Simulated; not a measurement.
# Zone-centre vibrations of SrCl₂

SrCl₂ in the cubic space group Fm3̄m, with a = 6.799 Å. Zone-centre modes computed with LDA by linear response (a plane-wave cutoff of 420 eV and 6 × 6 × 6 k-points), at the computed lattice constants. Each line is drawn with a width of 12 cm⁻¹, chosen for the plot; the lines are those of transverse modes, and the longitudinal ones of polar modes lie higher.

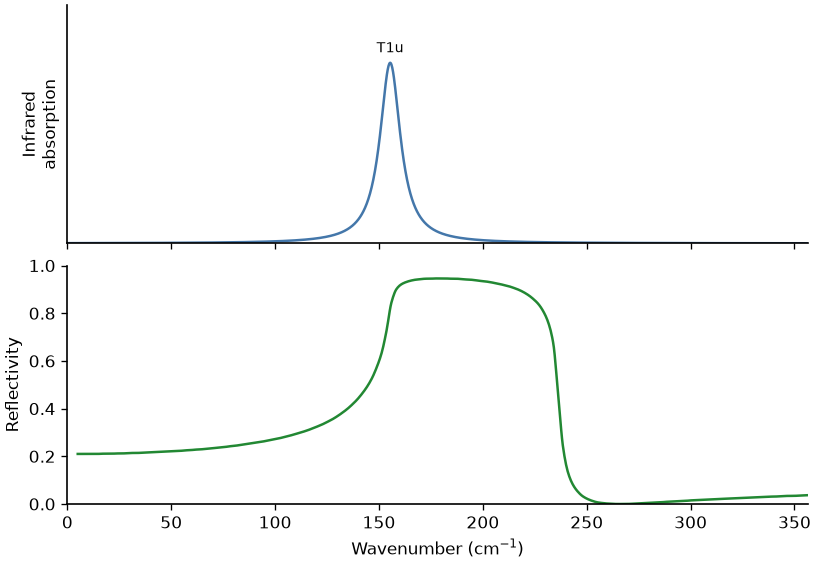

**At which wavenumber is the strongest infrared line?** 155.4 cm⁻¹.

**How many lines does the infrared spectrum show, counting those above 3 % of the strongest?** One, although there are 6 optical modes at the zone centre.

```
frequency (cm⁻¹)  modes  symmetry  infrared (strongest = 100)
           155.4      3       T1u                         100
           191.6      3       T2g                           0
```

More than 80 % of the light is reflected from about 155 to 230 cm⁻¹: the reststrahlen band. The reflectivity treats each mode as an oscillator whose damping is assumed to be 2 % of its frequency.

The run (DFPT phonons, LDA, SrCl2, 3 atoms, k-mesh 6×6×6, cutoff 420 eV) took 14 s on 4 threads of Arm Neoverse N1, shared host.
